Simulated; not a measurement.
## Fe4N: which magnetic order is lowest

Wanted: the moments of Fe4N and the energy of each order that was tried.

Method: PBE; plane-wave spin-polarised DFT, collinear, PAW, self-consistent single point; PAW set soft_1.

## (1) Set-up

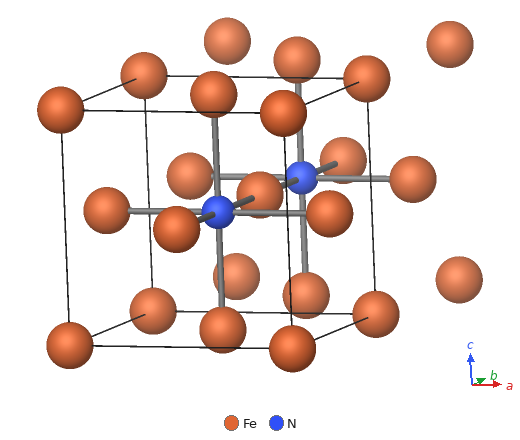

Start, viewed slightly off an axis; iron orange, nitrogen blue. 1×2×1 cells are drawn. Some periodic images of atoms are drawn too.

Coordinates:

```cif
data_structure
_symmetry_space_group_name_H-M 'Pm-3m'
_symmetry_Int_Tables_number 221
_cell_length_a 3.6737
_cell_length_b 3.6737
_cell_length_c 3.6737
_cell_angle_alpha 90.000
_cell_angle_beta 90.000
_cell_angle_gamma 90.000
_cell_volume 49.58
loop_
_atom_site_label
_atom_site_type_symbol
_atom_site_symmetry_multiplicity
_atom_site_Wyckoff_symbol
_atom_site_fract_x
_atom_site_fract_y
_atom_site_fract_z
_atom_site_occupancy
Fe1 Fe 3 c 0.00000 0.50000 0.50000 1
Fe2 Fe 1 a 0.00000 0.00000 0.00000 1
N1 N 1 b 0.50000 0.50000 0.50000 1
```

## (2) Run 1 (ferro ++++)

A self-consistent run from these starting moments shows which magnetic state they lead to.

All moments start parallel, the simplest order.

The input, input.yaml:

```yaml
crystal:
  lattice:
    - [3.673673, 0.0, 0.0]
    - [0.0, 3.673673, 0.0]
    - [0.0, 0.0, 3.673673]
  atoms:
    - { symbol: Fe, position: [0.0, 0.5, 0.5], spin: 2.8 }
    - { symbol: Fe, position: [0.5, 0.5, 0.0], spin: 2.8 }
    - { symbol: Fe, position: [0.5, 0.0, 0.5], spin: 2.8 }
    - { symbol: Fe, position: [0.0, 0.0, 0.0], spin: 2.8 }
    - { symbol: "N", position: [0.5, 0.5, 0.5] }
magnetization:
  spin_polarized: true
kpoints:
  mp_grid: { grid: [8, 8, 8] }
hamiltonian:
  xc: pbe
  pseudopotentials: { kind: paw, paw: { folder: soft_1 } }
scf:
  occupations: { method: fermi_dirac, width: 0.05 }
  lower_state_search: "off"
checkpoint:
  write: ground.run
  compress: false
  write_wavefunctions: false
  write_every: 100000
```

Command:

```console
> dft run input.yaml --threads 4 --pin off --max-ram 8192MiB --backend cpu --events-out ev --progress --plain --runs-dir out
```

Numbers of over 12 decimals in the logs are rounded to 6 here.

Log:

```text
Engine: dft, x86_64-unknown-linux-gnu
Pseudopotentials: kind: paw
Pseudopotential: Fe, paw, valence charge 16, recommended cutoff 420 eV (normal), soft_1/Fe.paw
Pseudopotential: N, paw, valence charge 5, recommended cutoff 420 eV (normal), soft_1/N.paw
Functional definition: PBE
  parameter kappa = 0.804
  parameter beta = 0.066725
  exchange = pbe_x(kappa = kappa, mu = beta*pi^2/3)
  correlation = pbe_c(beta = beta)
Crystal: 5 atoms, lattice volume = 49.579 Å³
Basis set: ecut = 420 eV, 949 PW (Γ)
Bands: 49, of which v1, the nominal top of the filled ones, is band 35 counted from 1 (34 counted from 0)
Symmetry: 48 space group operations
Space group: Pm-3m (ITA 221), of the structure as read, at distance tolerance 3.7e-5 Å
Magnetic group: BNS 221.92 (UNI 1594), of the structure as read, at distance tolerance 3.7e-5 Å
k-points: 35 of 512
Non-local potential: Fe, projectors of the file, l = 0: 3, l = 1: 2, l = 2: 3, l = 3: 1
Non-local potential: N, projectors of the file, l = 0: 2, l = 1: 2, l = 2: 1
PAW form: soft (Blöchl's): semilocal exchange-correlation on the pseudo side does not see the compensation charge
PAW one-centre angular grid: Fe, 590 points (default); XC on 64 Gauss nodes
PAW one-centre angular grid: N, 110 points (default); XC on 64 Gauss nodes
Initial density: superposition of atomic densities (chi_scale 0.1, normalization cell, long waves kept (reshape's long-wave potential 0.01 eV rms))
Starting moments: Σ|m| = 11.2 μB on 4 of 5 sites
Initial wavefunctions: pseudopotential atomic-orbital guess
Functional: x = pbe(κ = 0.804, μ = 0.219515), c = pbe(β = 0.066725)
SCF iter   1: F=—  HF=-18305.571283 eV  |F-HF|=—  |Δ(HF+E_count)|=         —  Δρ=8.68e-2 (↑6.69e-2 ↓8.68e-2)  dr2=8.98e0  dr2_m=9.73e-1  M=8.814 μB ∫|m|=8.995 μB  β_m=0.30  ethr=3.10e-3  ⟨swp⟩=5.7  Hψ=11106  notcnv=0  defer=6
preconditioner: auto → Kerker (q_TF=auto, 2.883 Å⁻¹)  [metal: Δε(μ)=0.008 eV  Ē_g=9.823 eV  σ=0.050 eV  W_gap=0.04  n_scr=18 (ndim 8)  ℏωp=32.1 eV  f_vac=0.000  D(μ)=5.60/eV (n_scr^D=80)]
spin=Collinear: Kerker preconditioning applied to the charge; magnetization (m = ρ↑ − ρ↓) channel mixes plain (no charge-response kernel on spin).
SCF iter   2: F=—  HF=-18306.368126 eV  |F-HF|=—  |Δ(HF+E_count)|=   7.97e-1  Δρ=1.43e-1 (↑6.56e-2 ↓1.43e-1)  dr2=1.85e1  dr2_m=1.50e0  M=8.760 μB ∫|m|=8.852 μB  β_m=0.30  ethr=3.10e-3  ⟨swp⟩=3.0  Hψ=6698  notcnv=0  defer=305
SCF iter   3: F=—  HF=-18305.672753 eV  |F-HF|=—  |Δ(HF+E_count)|=   6.95e-1  Δρ=3.16e-2 (↑3.16e-2 ↓2.83e-2)  dr2=1.11e-1  dr2_m=3.43e-1  M=8.925 μB ∫|m|=9.109 μB  β_m=0.30  ethr=3.10e-3  ⟨swp⟩=2.8  Hψ=5179  notcnv=0  defer=301
SCF iter   4: F=—  HF=-18305.749406 eV  |F-HF|=—  |Δ(HF+E_count)|=   7.67e-2  Δρ=2.68e-2 (↑2.68e-2 ↓1.81e-2)  dr2=1.02e-1  dr2_m=2.08e-1  M=8.847 μB ∫|m|=9.064 μB  β_m=0.30  ethr=1.61e-4  ⟨swp⟩=2.6  Hψ=5303  notcnv=0  defer=310
SCF iter   5: F=—  HF=-18305.800732 eV  |F-HF|=—  |Δ(HF+E_count)|=   5.13e-2  Δρ=2.60e-2 (↑1.58e-2 ↓2.60e-2)  dr2=6.51e-2  dr2_m=1.96e-1  M=8.900 μB ∫|m|=9.123 μB  β_m=0.30  ethr=1.48e-4  ⟨swp⟩=2.3  Hψ=4182  notcnv=0  defer=310
SCF iter   6: F=—  HF=-18305.840115 eV  |F-HF|=—  |Δ(HF+E_count)|=   3.94e-2  Δρ=1.87e-2 (↑1.49e-2 ↓1.87e-2)  dr2=1.09e-2  dr2_m=1.28e-1  M=8.802 μB ∫|m|=9.054 μB  β_m=0.30  ethr=9.43e-5  ⟨swp⟩=2.0  Hψ=3985  notcnv=0  defer=310
SCF iter   7: F=—  HF=-18305.863908 eV  |F-HF|=—  |Δ(HF+E_count)|=   2.38e-2  Δρ=1.42e-2 (↑1.42e-2 ↓1.36e-2)  dr2=4.12e-4  dr2_m=8.77e-2  M=8.710 μB ∫|m|=8.986 μB  β_m=0.30  ethr=1.59e-5  ⟨swp⟩=1.5  Hψ=3952  notcnv=0  defer=310
SCF iter   8: F=—  HF=-18305.879526 eV  |F-HF|=—  |Δ(HF+E_count)|=   1.56e-2  Δρ=1.40e-2 (↑1.17e-2 ↓1.40e-2)  dr2=4.96e-3  dr2_m=7.48e-2  M=8.649 μB ∫|m|=8.941 μB  β_m=0.30  ethr=5.98e-7  ⟨swp⟩=2.0  Hψ=6131  notcnv=0  defer=310
SCF iter   9: F=—  HF=-18305.890077 eV  |F-HF|=—  |Δ(HF+E_count)|=   1.06e-2  Δρ=1.11e-2 (↑1.11e-2 ↓1.04e-2)  dr2=3.51e-4  dr2_m=5.26e-2  M=8.572 μB ∫|m|=8.879 μB  β_m=0.30  ethr=5.98e-7  ⟨swp⟩=2.2  Hψ=5490  notcnv=0  defer=310
SCF iter  10: F=—  HF=-18305.897497 eV  |F-HF|=—  |Δ(HF+E_count)|=   7.42e-3  Δρ=1.16e-2 (↑9.38e-3 ↓1.16e-2)  dr2=4.58e-3  dr2_m=4.96e-2  M=8.516 μB ∫|m|=8.832 μB  β_m=0.30  ethr=5.09e-7  ⟨swp⟩=2.0  Hψ=4831  notcnv=0  defer=310
[...]
spin-set hold released at iteration 15 (site moments contracting): the magnetisation degrees of freedom join the quasi-Newton model from the next iteration; the mixer history was flushed
[...]
SCF iter  20: F=—  HF=-18305.925022 eV  |F-HF|=—  |Δ(HF+E_count)|=   3.50e-3  Δρ=1.88e-3 (↑1.88e-3 ↓1.47e-3)  dr2=1.12e-3  dr2_m=1.08e-3  M=7.949 μB ∫|m|=8.299 μB  β_m=0.26  ethr=3.37e-7  ⟨swp⟩=2.3  Hψ=5994  notcnv=0  defer=305
SCF iter  21: F=—  HF=-18305.925935 eV  |F-HF|=—  |Δ(HF+E_count)|=   9.13e-4  Δρ=9.02e-4 (↑9.02e-4 ↓8.12e-4)  dr2=8.84e-4  dr2_m=2.15e-4  M=7.838 μB ∫|m|=8.188 μB  β_m=0.45  ethr=3.37e-7  ⟨swp⟩=2.0  Hψ=4965  notcnv=0  defer=305
SCF iter  22: F=—  HF=-18305.926159 eV  |F-HF|=—  |Δ(HF+E_count)|=   2.24e-4  Δρ=3.32e-4 (↑3.32e-4 ↓2.87e-4)  dr2=1.17e-4  dr2_m=2.53e-5  M=7.741 μB ∫|m|=8.088 μB  β_m=0.57  ethr=3.37e-7  ⟨swp⟩=2.2  Hψ=4949  notcnv=0  defer=305
SCF iter  23: F=—  HF=-18305.926231 eV  |F-HF|=—  |Δ(HF+E_count)|=   7.26e-5  Δρ=6.48e-4 (↑1.97e-4 ↓6.48e-4)  dr2=2.77e-4  dr2_m=3.44e-5  M=7.744 μB ∫|m|=8.088 μB  β_m=0.79  ethr=1.70e-7  ⟨swp⟩=2.0  Hψ=4166  notcnv=0  defer=305
SCF iter  24: F=—  HF=-18305.926233 eV  |F-HF|=—  |Δ(HF+E_count)|=   1.98e-6  Δρ=3.28e-4 (↑7.77e-5 ↓3.28e-4)  dr2=5.96e-5  dr2_m=9.72e-6  M=7.746 μB ∫|m|=8.090 μB  β_m=0.66  ethr=1.70e-7  ⟨swp⟩=1.1  Hψ=3136  notcnv=0  defer=305
SCF iter  25: F=—  HF=-18305.926225 eV  |F-HF|=—  |Δ(HF+E_count)|=   8.11e-6  Δρ=8.10e-5 (↑8.10e-5 ↓5.50e-5)  dr2=2.41e-6  dr2_m=1.85e-6  M=7.740 μB ∫|m|=8.084 μB  β_m=0.68  ethr=8.64e-8  ⟨swp⟩=1.5  Hψ=3594  notcnv=0  defer=305
SCF iter  26: F=—  HF=-18305.926227 eV  |F-HF|=—  |Δ(HF+E_count)|=   2.06e-6  Δρ=6.08e-5 (↑5.21e-5 ↓6.08e-5)  dr2=4.49e-6  dr2_m=6.90e-7  M=7.735 μB ∫|m|=8.078 μB  β_m=0.68  ethr=3.49e-9  ⟨swp⟩=2.0  Hψ=4403  notcnv=0  defer=305
SCF iter  27: F=—  HF=-18305.926228 eV  |F-HF|=—  |Δ(HF+E_count)|=   3.83e-7  Δρ=3.09e-5 (↑2.53e-5 ↓3.09e-5)  dr2=1.13e-6  dr2_m=1.65e-7  M=7.731 μB ∫|m|=8.075 μB  β_m=0.84  ethr=3.49e-9  ⟨swp⟩=1.8  Hψ=3635  notcnv=0  defer=305
SCF iter  28: F=—  HF=-18305.926228 eV  |F-HF|=—  |Δ(HF+E_count)|=   9.53e-8  Δρ=1.02e-5 (↑5.28e-6 ↓1.02e-5)  dr2=1.21e-7  dr2_m=9.27e-9  M=7.729 μB ∫|m|=8.073 μB  β_m=0.92  ethr=1.63e-9  ⟨swp⟩=1.8  Hψ=3527  notcnv=0  defer=305
SCF iter  29: F=-18305.926228 eV  HF=-18305.926228 eV  |F-HF|=1.25e-8  |Δ(HF+E_count)|=  5.46e-10  Δρ=3.47e-6 (↑1.36e-6 ↓3.47e-6)  dr2=1.31e-8  dr2_m=5.77e-10  M=7.729 μB ∫|m|=8.072 μB  ethr=1.45e-10  ⟨swp⟩=2.2  Hψ=5997  notcnv=0
SCF 1 converged in 29 iterations: F = -18305.926228 eV  dr2 = 1.31e-8
  greatest PAW one-centre occupation: 1.001 electrons in one spin orbital (limit 2), on the Fe atom at site 3 (counted from 0), in its partial waves of l = 1
SCF converged after 29 iterations
Magnetization: 7.7288 μB (38.3644 up, 30.6356 down)
Absolute magnetization: 8.0729 μB (∫|ρ↑−ρ↓|, with the PAW one-centre terms)
Spin contamination: 0.0936 ħ² per cell (⟨S²⟩ above its minimum at these occupations)
Per-site moments (μB) at R_I (Å): [(1.498012, 0.75769505625), (1.498012, 0.75769505625), (1.498012, 0.75769505625), (2.963298, 1.071543), (-0.00420399, 0.75769505625)]
Free energy (F): -18305.926228 eV
Harris-Foulkes:  -18305.926228 eV  (|F-HF|=1.25e-8)
Internal energy: -18305.871629 eV  (E = F + TS)
E sigma→0 (E₀):  -18305.898929 eV
Entropy (-TS):   -0.054598 eV (-10.920 meV/atom)
Fermi energy:    18.845453 eV
--- Per-component energies (eV) ---
  E_band       = -811.618145
  E_kinetic    = 1459.666075
  E_local      = -8741.025761  (includes V_loc(G=0)·N_el)
  E_nonlocal   = 1197.620310
  E_hartree    = 3620.616859
  E_xc         = -503.953749
  E_vxc        = -646.719717  (∫ρ·V_xc dr)
  E_paw        = -5656.797745  (= ΣΔE_a)
  E_vpaw       = -1322.390896  (= ΣTr[D̂ρ^β])
  E_aug_tail   = -0.003268  (compensation charges beyond the density's cutoff)
  E_ewald      = -9681.994350
  E_smearing   = -0.054598  (= −TS)
  E_closure    = -0.000000  (closes the sum)
  Σ components = -18305.926228   (vs F -18305.926228, Δ=0.00e0)
```

Run time: 4.5 s. Hardware: 4 threads of Intel Xeon Platinum 8488C (Sapphire Rapids), shared host; peak memory 0.45 GiB.

In the SCF lines HF is the Harris–Foulkes energy and dr2 the Hartree energy of the density residual, in eV; the loop may stop once dr2 is under the threshold and the program's other checks hold. Hψ counts applications of the Hamiltonian.

Site moment by atom:

| atom | site moment (μB) |
| --- | --- |
| Fe1 | 1.50 |
| Fe2 | 1.50 |
| Fe3 | 1.50 |
| Fe4 | 2.96 |
| N5 | 0.00 |

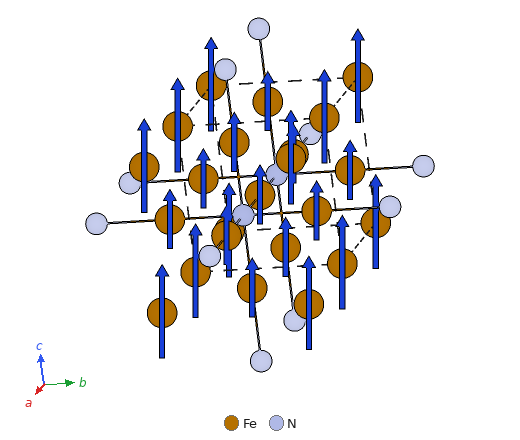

Site moment as arrows, the longest 2.96 μB. Up and down stand for the sign. Arrows give size and sign along the axis of quantisation, drawn up and down the page. 2×1×1 cells are drawn. Some periodic images of atoms are drawn too.

The run ends ferromagnetic, with moments up to 2.96 μB.

## (3) Start 2: antiferro q=(1/2,1/2,1/2) +−+−+−+−

Wavevectors q are in fractions of the reciprocal vectors of the first cell as typed.

Opposed moments come next; the k mesh has the same density, so that energies compare.

This order needs a doubled cell of 10 atoms.

input.yaml, the sections that differ from step 2:

```yaml
crystal:
  lattice:
    - [7.347346, 0.0, 0.0]
    - [3.673673, 3.673673, 0.0]
    - [3.673673, 0.0, 3.673673]
  atoms:
    - { symbol: Fe, position: [0.5, 0.5, 0.5], spin: 2.8 }
    - { symbol: Fe, position: [0.0, 0.5, 0.5], spin: -2.8 }
    - { symbol: Fe, position: [0.0, 0.5, 0.0], spin: 2.8 }
    - { symbol: Fe, position: [0.5, 0.5, 0.0], spin: -2.8 }
    - { symbol: Fe, position: [0.0, 0.0, 0.5], spin: 2.8 }
    - { symbol: Fe, position: [0.5, 0.0, 0.5], spin: -2.8 }
    - { symbol: Fe, position: [0.0, 0.0, 0.0], spin: 2.8 }
    - { symbol: Fe, position: [0.5, 0.0, 0.0], spin: -2.8 }
    - { symbol: "N", position: [0.75, 0.5, 0.5] }
    - { symbol: "N", position: [0.25, 0.5, 0.5] }
kpoints:
  mp_grid: { grid: [4, 8, 8] }
# magnetization, hamiltonian, scf, checkpoint: as in step 2
```

Log:

```text
[...]
Crystal: 10 atoms, lattice volume = 99.159 Å³
Basis set: ecut = 420 eV, 1917 PW (Γ)
Bands: 97, of which v1, the nominal top of the filled ones, is band 69 counted from 1 (68 counted from 0)
Symmetry: 12 space group operations
[...]
k-points: 35 of 256
[...]
Starting moments: Σ|m| = 22.4 μB on 8 of 10 sites
Starting magnetic order: antiferromagnet; a translation exchanges its spin sublattices: spin-degenerate at every k-point
[...]
SCF iter   1: F=—  HF=-36610.314941 eV  |F-HF|=—  |Δ(HF+E_count)|=         —  Δρ=9.07e-2 (↑9.07e-2 ↓9.07e-2)  dr2=2.11e1  dr2_m=3.39e0  M=0.000 μB ∫|m|=17.158 μB  β_m=0.30  ethr=3.10e-3  ⟨swp⟩=4.3  Hψ=10322  notcnv=0  defer=215
[...]
SCF iter  15: F=—  HF=-36610.873106 eV  |F-HF|=—  |Δ(HF+E_count)|=   8.22e-3  Δρ=1.58e-2 (↑1.58e-2 ↓1.58e-2)  dr2=5.96e-1  dr2_m=1.17e-1  M=0.000 μB ∫|m|=15.558 μB  β_m=0.30  ethr=1.73e-6  ⟨swp⟩=2.0  Hψ=3972  notcnv=0  defer=392
[...]
spin-set hold released at iteration 15 (site moments' squared step at or under half its running peak, from the soft ceiling on): the magnetisation degrees of freedom join the quasi-Newton model from the next iteration; the mixer history was flushed
SCF iter  16: F=—  HF=-36610.953422 eV  |F-HF|=—  |Δ(HF+E_count)|=   8.03e-2  Δρ=2.87e-2 (↑2.87e-2 ↓2.87e-2)  dr2=2.61e0  dr2_m=1.91e-1  M=0.000 μB ∫|m|=15.065 μB  β_m=0.15  ethr=1.73e-6  ⟨swp⟩=3.1  Hψ=7379  notcnv=0  defer=392  recentre
[...]
SCF iter  70: F=—  HF=-36610.892099 eV  |F-HF|=—  |Δ(HF+E_count)|=   2.20e-4  Δρ=1.86e-4 (↑1.86e-4 ↓1.86e-4)  dr2=5.85e-5  dr2_m=1.67e-5  M=0.000 μB ∫|m|=11.581 μB  ethr=5.66e-10  ⟨swp⟩=2.3  Hψ=14425  notcnv=0
[...]
iteration 70: the SCF's residuals had fallen too slowly under its mixing. It goes on by minimising its free energy, and can end on another state than longer mixing would; under `scf.algorithm: density_mixing` no SCF does so, but by `scf.convergence.dm_fallback`
SCF iter  71: F=—  HF=-36610.892103 eV  |F-HF|=—  |Δ(HF+E_count)|=   4.13e-6  Δρ=1.28e-4 (↑1.28e-4 ↓1.28e-4)  dr2=5.91e-6  dr2_m=1.29e-5  M=0.000 μB ∫|m|=11.575 μB  ethr=5.66e-10  ⟨swp⟩=7.2  Hψ=17242  notcnv=0
[...]
SCF iter  77: F=-36610.918346 eV  HF=-36610.918346 eV  |F-HF|=7.84e-9  |Δ(HF+E_count)|=  7.28e-12  Δρ=3.17e-6 (↑3.17e-6 ↓3.17e-6)  dr2=5.47e-9  dr2_m=6.41e-9  M=0.000 μB ∫|m|=6.921 μB  ethr=3.96e-12  ⟨swp⟩=2.1  Hψ=11759  notcnv=0
SCF 1 converged in 77 iterations: F = -36610.918346 eV  dr2 = 5.47e-9
[...]
SCF converged after 77 iterations
Stability not told: the lowest value that the SCF's own minimisation read on its close, 5.2e-2 (residual 7.2e-5), is positive but too near zero to vouch for directions that it does not look along: no lower mode is shown, and none is ruled out
Magnetization: 0.0000 μB (69.0000 up, 69.0000 down)
Absolute magnetization: 7.2239 μB (∫|ρ↑−ρ↓|, with the PAW one-centre terms)
[...]
Per-site moments (μB) at R_I (Å): [(0.00046525, 0.757695), (-0.00046525, 0.757695), (0.00046525, 0.75769505625), (-0.00046525, 0.75769505625), (0.00046525, 0.75769505625), (-0.00046525, 0.75769505625), (3.103136, 1.071543), (-3.103136, 1.071543), (-3.150287267091936e-17, 0.757695), (2.7610620433776273e-17, 0.757695)]
Free energy (F): -36610.918346 eV
[...]
Internal energy: -36610.810331 eV  (E = F + TS)
E sigma→0 (E₀):  -36610.864339 eV
Entropy (-TS):   -0.108015 eV (-10.802 meV/atom)
Fermi energy:    18.928503 eV
[...]
--- Band table (eV; the first three rows and the last of 70) ---
  k-point 0 ↑: bands = [... 65 lower, 18.5689, 18.7822, 18.7822, 19.3244, 19.3247, 19.3247, 19.4079, 19.4079, ... 24 higher]
  k-point 1 ↑: bands = [... 65 lower, 18.5524, 18.7667, 18.9180, 19.2485, 19.3505, 19.3505, 19.3924, 19.4952, ... 24 higher]
  k-point 2 ↑: bands = [... 65 lower, 18.5497, 18.7415, 18.8307, 18.9993, 19.2462, 19.2845, 19.2845, 19.3854, ... 24 higher]
  k-point 34 ↓: bands = [... 65 lower, 18.1727, 18.2315, 18.8908, 18.8908, 18.9714, 19.3643, 19.3643, 19.3906, ... 24 higher]
```

It took 94 s on 4 threads; peak memory 1.7 GiB.

Site moment by atom:

| atom | site moment (μB) |
| --- | --- |
| Fe1 | 0.00 |
| Fe2 | 0.00 |
| Fe3 | 0.00 |
| Fe4 | 0.00 |
| Fe5 | 0.00 |
| Fe6 | 0.00 |
| Fe7 | 3.10 |
| Fe8 | -3.10 |
| N9 | 0.00 |
| N10 | 0.00 |

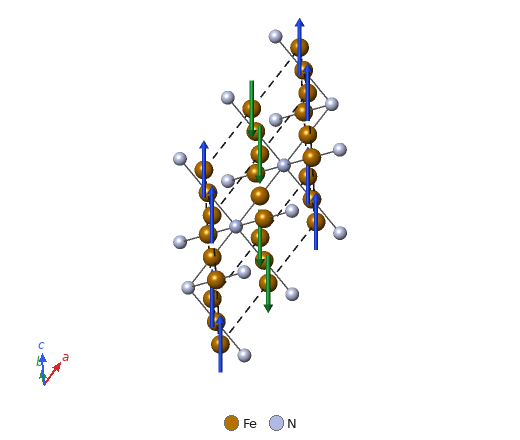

Site moment as arrows, the longest 3.10 μB. Up and down stand for the sign. Arrows give size and sign along the axis of quantisation, drawn up and down the page. The two directions have two colours. Some periodic images of atoms are drawn too.

The run ends antiferromagnetic, with moments up to 3.10 μB; some typed moments fell under 0.15 μB, 93.4 meV an atom above the first run in free energy.

(Continued in part 2 of 2.)

[Logs and program files are shortened in this print: banners, set-up blocks, solver, clock and traceback lines can be left out without a mark of their own.]

[Logs are printed without paths, hosts, clocks, repeated set-up lines and the standing remarks that a program may print on its own settings, such as how far it seeks lower states.]

[Hosts, paths, dates, database ids (printed as entryN), source tags and the programs' standing remarks are cut or masked in the printed files.]

[Where a cell is said to come from a database of computed structures, the database is the Materials Project.]
